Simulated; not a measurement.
# Run report: Mg12ClO12, geometry relaxation (part 3 of 3)

The same run, continued: Mg12ClO12 (slab, 25 atoms in the cell); DFT PBE-D3(BJ), scalar-relativistic, plane waves, PAW, PAW set soft_1, spin-polarised; cutoff 420 eV, 2×2×1 k-mesh, Fermi–Dirac smearing of 0.02 eV, collinear spins. The structure derives from an entry of the Crystallography Open Database. The input holds or restrains some coordinates. It belongs to a series of runs on one base structure; here: start relaxed.

### Output, continued
```
--- Relaxed structure (19 steps of the walk, 19 accepted, 0 SCFs on fresh bases) ---
  F+E_penalty+E_count = -30996.81947444 eV   max|allowed force component| = 1.341e-2 eV/Å
  atoms:
    - { symbol: Mg, position: [0.0, 0.0, 0.0522687] }
    - { symbol: O, position: [0.33333330000000005, 0.8333333, 0.11637] }
    - { symbol: Mg, position: [0.0, 0.5, 0.0522687] }
    - { symbol: O, position: [0.33333330000000005, 0.33333330000000005, 0.11637] }
    - { symbol: Mg, position: [0.5, 0.0, 0.0522687] }
    - { symbol: O, position: [0.8333333000000004, 0.8333333, 0.11637] }
    - { symbol: Mg, position: [0.5, 0.5, 0.0522687] }
    - { symbol: O, position: [0.8333333, 0.33333330000000005, 0.11637] }
    - { symbol: Mg, position: [0.6583459962849121, 0.6707955841324277, 0.19072968678853014] }
    - { symbol: O, position: [0.9999907135044538, 0.4999664530755918, 0.24122622051037068] }
    - { symbol: Mg, position: [0.6666553473793575, 0.16664409706157102, 0.18443466936016203] }
    - { symbol: O, position: [0.9858898665167642, 0.0070153851318520135, 0.2419267839362919] }
    - { symbol: Mg, position: [0.17081260619840088, 0.6707942976073781, 0.19073015777906038] }
    - { symbol: O, position: [0.5070347693074352, 0.48588258974989806, 0.24193015024950035] }
    - { symbol: Mg, position: [0.17081515371546552, 0.15832093088036112, 0.1907339129733035] }
    - { symbol: O, position: [0.5070461218277363, 1.0070178137987569, 0.24192367185578612] }
    - { symbol: Mg, position: [0.3297773146729236, 0.3350418757345636, 0.3112732225444576] }
    - { symbol: O, position: [0.6666433234199134, 0.16659517895232395, 0.3660243900947196] }
    - { symbol: Mg, position: [0.33335549373908746, 0.8332118209055769, 0.3918315956631336] }
    - { symbol: O, position: [0.6857585549376901, 0.6570439594416695, 0.3660193699475606] }
    - { symbol: Mg, position: [0.8350696742596999, 0.3350386263641643, 0.31127740746055466] }
    - { symbol: O, position: [0.1571331704053727, 0.18561757794670777, 0.36599856806906084] }
    - { symbol: Mg, position: [0.8350777146679107, 0.8297431983988531, 0.3112729394142221] }
    - { symbol: O, position: [0.1571004976182353, 0.6570604376091932, 0.36601767439340166] }
    - { symbol: Cl, position: [0.666553417661905, 0.1666451145239049, 0.45342517705616175] }
```

### Trajectory as extended XYZ (Å, eV, eV/Å), 4 of the 19 frames kept, from step=1 to step=19
```
25
Lattice="6.0080 0.0000 0.0000 3.0040 5.2031 0.0000 0.0000 0.0000 19.1319" Properties=species:S:1:pos:R:3:forces:R:3 step=1 energy=-30994.69300
Mg    0.0000    0.0000    1.0000   -0.0037   0.0029   0.3726
O     4.5060    4.3359    2.2264    0.0019   0.0117  -0.9657
Mg    1.5020    2.6015    1.0000   -0.0003  -0.0005   0.3837
O     3.0040    1.7344    2.2264    0.0089  -0.0166  -1.0465
Mg    3.0040    0.0000    1.0000    0.0037   0.0025   0.3714
O     7.5100    4.3359    2.2264   -0.0014   0.0199  -1.0456
Mg    4.5060    2.6015    1.0000    0.0004  -0.0047   0.3752
O     6.0080    1.7344    2.2264   -0.0093  -0.0142  -1.0512
Mg    6.0080    3.4687    3.4528    0.0558  -0.0624   1.5616
O     7.5100    2.6015    4.6791   -0.0097   0.0282  -1.7423
Mg    4.5060    0.8672    3.4528    0.0074   0.0261   1.4138
O     6.0080    0.0000    4.6791   -0.3080   0.1314  -1.3940
Mg    3.0040    3.4687    3.4528   -0.0553  -0.0543   1.5701
O     4.5060    2.6015    4.6791    0.0032  -0.2580  -1.5416
Mg    1.5020    0.8672    3.4528   -0.0074   0.0908   1.5597
O     6.0080    5.2031    4.6791    0.3185   0.1143  -1.3585
Mg    3.0040    1.7344    5.9055   -0.6274   0.4029   2.0052
O     4.5060    0.8672    7.1319    0.0020   0.7148   0.3910
Mg    4.5060    4.3359    5.9055   -0.0055  -0.0338   2.2646
O     6.0080    3.4687    7.1319    0.1398   0.0096  -1.6197
Mg    6.0080    1.7344    5.9055    0.6445   0.4020   2.0065
O     1.5020    0.8672    7.1319   -0.0116   0.1287  -1.5452
Mg    7.5100    4.3359    5.9055    0.0490  -0.8229   2.3066
O     3.0040    3.4687    7.1319   -0.1877   0.0443  -1.6061
Cl    4.5590    1.5199    8.7119   -0.0080  -0.8629  -1.6641
25
Lattice="6.0080 0.0000 0.0000 3.0040 5.2031 0.0000 0.0000 0.0000 19.1319" Properties=species:S:1:pos:R:3:forces:R:3 step=7 energy=-30996.48046
Mg    0.0000    0.0000    1.0000    0.0137  -0.0099   1.1134
O     4.5060    4.3359    2.2264    0.0091   0.0054  -0.9988
Mg    1.5020    2.6015    1.0000    0.0029   0.0012   1.1639
O     3.0040    1.7344    2.2264    0.0709  -0.0489  -1.1638
Mg    3.0040    0.0000    1.0000   -0.0133  -0.0064   1.1059
O     7.5100    4.3359    2.2264   -0.0072   0.0821  -1.1573
Mg    4.5060    2.6015    1.0000   -0.0029   0.0159   1.1211
O     6.0080    1.7344    2.2264   -0.0705  -0.0406  -1.1736
Mg    5.9981    3.4769    3.5785    0.0119  -0.0151  -0.0281
O     7.5103    2.6009    4.5871   -0.0142  -0.0044   0.0239
Mg    4.5059    0.8660    3.5558   -0.0005   0.0044  -0.0093
O     5.9982    0.0054    4.6493   -0.0163   0.0238   0.0301
Mg    3.0138    3.4753    3.5828   -0.0060  -0.0143  -0.0589
O     4.5059    2.5890    4.6476    0.0071  -0.0225   0.0288
Mg    1.5036    0.8555    3.5758   -0.0011   0.0127  -0.0156
O     6.0200    5.2104    4.6551    0.0089   0.0058   0.0156
Mg    2.9771    1.7489    6.0019   -0.0677   0.0072   0.0177
O     4.5014    0.8648    6.9611    0.0687   0.0155   0.2141
Mg    4.5038    4.3406    6.1877   -0.0318   0.0042   0.1783
O     6.0472    3.4335    6.9491    0.0048   0.0184  -0.0817
Mg    6.0329    1.7480    5.9829    0.0168  -0.0131   0.0554
O     1.4937    0.9283    6.9650    0.0095  -0.0165  -0.1084
Mg    7.5084    4.3013    6.0055    0.0108  -0.0441   0.0106
O     2.9566    3.4379    6.9605    0.0177   0.0448  -0.0958
Cl    4.5625    0.8987    8.6255   -0.0211  -0.0055  -0.1876
25
Lattice="6.0080 0.0000 0.0000 3.0040 5.2031 0.0000 0.0000 0.0000 19.1319" Properties=species:S:1:pos:R:3:forces:R:3 step=13 energy=-30996.57900
Mg    0.0000    0.0000    1.0000    0.0821  -0.0407   1.3463
O     4.5060    4.3359    2.2264   -0.0041  -0.0062  -1.0471
Mg    1.5020    2.6015    1.0000   -0.0036  -0.0041   1.4957
O     3.0040    1.7344    2.2264    0.1068  -0.0512  -1.5147
Mg    3.0040    0.0000    1.0000   -0.0824  -0.0453   1.3539
O     7.5100    4.3359    2.2264    0.0050   0.1172  -1.5275
Mg    4.5060    2.6015    1.0000    0.0033   0.0901   1.3406
O     6.0080    1.7344    2.2264   -0.1091  -0.0559  -1.5111
Mg    5.9749    3.4849    3.6199    0.0382   0.0006   0.0112
O     7.5096    2.6039    4.5631    0.0050  -0.0145   0.0133
Mg    4.5054    0.8673    3.5328    0.0061   0.0019  -0.0122
O     5.9605    0.0282    4.6479    0.0156  -0.0367  -0.0725
Mg    3.0353    3.4861    3.6111   -0.0462  -0.0056   0.0763
O     4.5042    2.5483    4.6523    0.0044   0.0315  -0.1071
Mg    1.5014    0.8317    3.6240   -0.0002   0.0249  -0.0306
O     6.0557    5.2300    4.6451   -0.0280  -0.0239  -0.0604
Mg    2.9928    1.7350    5.9398   -0.0036   0.0556  -0.1014
O     4.5080    0.8663    6.9920   -0.0361   0.0036  -0.2642
Mg    4.5033    4.3264    6.8525    0.0351  -0.0026   0.3647
O     6.1351    3.3944    6.9456   -0.1866   0.0918   0.0435
Mg    6.0156    1.7355    5.9457    0.0653   0.0819  -0.0786
O     1.5048    1.0017    6.9300   -0.0321  -0.2184   0.1051
Mg    7.5103    4.3254    5.9450   -0.0022  -0.0906  -0.0920
O     2.8778    3.3894    6.9410    0.1527   0.1073   0.0745
Cl    4.4748    0.8838    8.6495    0.0147  -0.0108   0.1943
25
Lattice="6.0080 0.0000 0.0000 3.0040 5.2031 0.0000 0.0000 0.0000 19.1319" Properties=species:S:1:pos:R:3:forces:R:3 step=19 energy=-30996.81947
Mg    0.0000    0.0000    1.0000    0.1157  -0.0669   1.5450
O     4.5060    4.3359    2.2264   -0.0003  -0.0003  -1.2252
Mg    1.5020    2.6015    1.0000    0.0001  -0.0001   1.6887
O     3.0040    1.7344    2.2264    0.0312  -0.0181  -1.6989
Mg    3.0040    0.0000    1.0000   -0.1158  -0.0667   1.5451
O     7.5100    4.3359    2.2264   -0.0001   0.0358  -1.6990
Mg    4.5060    2.6015    1.0000   -0.0002   0.1336   1.5450
O     6.0080    1.7344    2.2264   -0.0316  -0.0182  -1.6987
Mg    5.9704    3.4902    3.6490   -0.0005   0.0002  -0.0010
O     7.5098    2.6014    4.6151   -0.0001   0.0000  -0.0134
Mg    4.5059    0.8671    3.5286    0.0001   0.0002  -0.0015
O     5.9443    0.0365    4.6285   -0.0012   0.0007   0.0007
Mg    3.0413    3.4902    3.6490    0.0006   0.0003  -0.0008
O     4.5059    2.5281    4.6286   -0.0001  -0.0016   0.0005
Mg    1.5019    0.8238    3.6491    0.0000  -0.0005  -0.0014
O     6.0714    5.2396    4.6285    0.0009   0.0007   0.0008
Mg    2.9878    1.7433    5.9552    0.0074  -0.0042   0.0057
O     4.5056    0.8668    7.0027   -0.0003   0.0006  -0.0050
Mg    4.5058    4.3353    7.4965   -0.0001   0.0009   0.0026
O     6.0938    3.4187    7.0026    0.0004   0.0000   0.0001
Mg    6.0236    1.7432    5.9553   -0.0068  -0.0041   0.0052
O     1.5017    0.9658    7.0022    0.0003   0.0002   0.0007
Mg    7.5097    4.3172    5.9552    0.0002   0.0082   0.0061
O     2.9177    3.4187    7.0026   -0.0003  -0.0004   0.0000
Cl    4.5053    0.8671    8.6749    0.0003  -0.0002  -0.0012
```

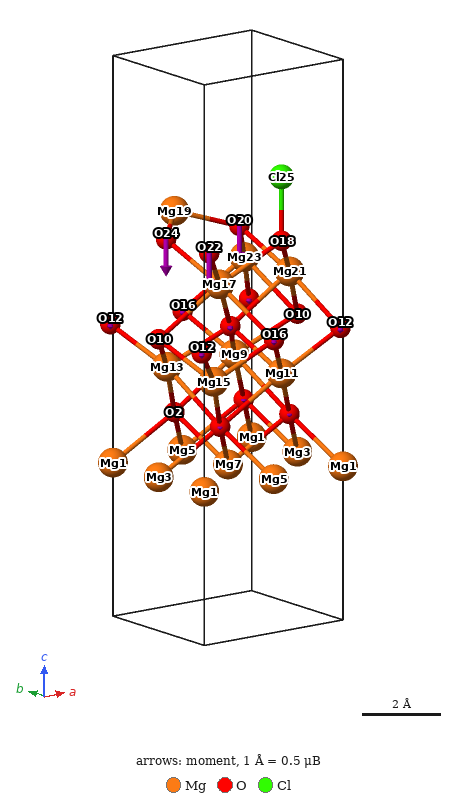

*Magnetic moments of the sites as pink arrows (ball-and-stick view of the cell of the calculation, with the vacuum cut short, seen slightly off an axis; atoms are numbered from 1 in the order of the input); small moments hardly show. The run is collinear, so the axis drawn is arbitrary.*

Site moments: O20, O22, O24 (−0.49 μB); O12, O14, O16 (−0.07 μB). They are counted near the atoms and needn't add up to the moment of the cell.

This output came from the following input.

### The input
```yaml
crystal:
  lattice:
    - [6.008003, 0.0, 0.0]
    - [3.004002, 5.203084, 0.0]
    - [0.0, 0.0, 19.131893]
  atoms:
    - { symbol: Mg, position: [0.0, 0.0, 0.0522687] }
    - { symbol: O, position: [0.3333333, 0.8333333, 0.11637] }
    - { symbol: Mg, position: [0.0, 0.5, 0.0522687] }
    - { symbol: O, position: [0.3333333, 0.3333333, 0.11637] }
    - { symbol: Mg, position: [0.5, 0.0, 0.0522687] }
    - { symbol: O, position: [0.8333333, 0.8333333, 0.11637] }
    - { symbol: Mg, position: [0.5, 0.5, 0.0522687] }
    - { symbol: O, position: [0.8333333, 0.3333333, 0.11637] }
    - { symbol: Mg, position: [0.6666667, 0.6666667, 0.1804713] }
    - { symbol: O, position: [1.0, 0.5, 0.2445725] }
    - { symbol: Mg, position: [0.6666667, 0.1666667, 0.1804713] }
    - { symbol: O, position: [1.0, 0.0, 0.2445725] }
    - { symbol: Mg, position: [0.1666667, 0.6666667, 0.1804713] }
    - { symbol: O, position: [0.5, 0.5, 0.2445725] }
    - { symbol: Mg, position: [0.1666667, 0.1666667, 0.1804713] }
    - { symbol: O, position: [0.5, 1.0, 0.2445725] }
    - { symbol: Mg, position: [0.3333333, 0.3333333, 0.3086738] }
    - { symbol: O, position: [0.6666667, 0.1666667, 0.3727751] }
    - { symbol: Mg, position: [0.3333333, 0.8333333, 0.3086738] }
    - { symbol: O, position: [0.6666667, 0.6666667, 0.3727751] }
    - { symbol: Mg, position: [0.8333333, 0.3333333, 0.3086738] }
    - { symbol: O, position: [0.1666667, 0.1666667, 0.3727751] }
    - { symbol: Mg, position: [0.8333333, 0.8333333, 0.3086738] }
    - { symbol: O, position: [0.1666667, 0.6666667, 0.3727751] }
    - { symbol: Cl, position: [0.6127585, 0.2921167, 0.4553597], spin: 1.0 }
magnetization:
  spin_polarized: true
basis:
  ecutwfc: 420.0
kpoints:
  mp_grid: { grid: [2, 2, 1] }
hamiltonian:
  xc: pbe
  dispersion: d3bj
  pseudopotentials: { kind: paw, paw: { folder: soft_1 } }
scf:
  occupations: { method: fermi_dirac, width: 0.02 }
  lower_state_search: "off"
relax:
  f_tol: 0.08
  max_steps: 25
  adjacent_minimum: "off"
  constraints: [{ sites: [0, 1, 2, 3, 4, 5, 6, 7] }]
```

Launched with:
```bash
dft run input.yaml --threads 4 --pin off --max-ram 10240MiB --backend cpu --events-out ev --progress --plain --runs-dir out
```

### Key numbers

| quantity | value |
| --- | --- |
| outcome | converged under the restraints of the input |
| electrons treated | 199 |
| free energy | −30996.8195 eV |
| Fermi energy | 0.584 eV |
| net moment of the cell | −2.50 μB |
| integrated absolute moment | 2.65 μB |
| final volume | 598.07 Å³ |
| largest force (length of the vector) at the end, held atoms and coordinates included | 1.699 eV/Å |
| hardware | 4 threads of Arm Neoverse V1, 24 GiB of memory available, shared host |
| wall time | 5.1 min (CPU time 19 min) |
| peak memory | 1.7 GiB |

### Notes

The k-point mesh may be coarse for a cell of this size, so the results may not be converged.
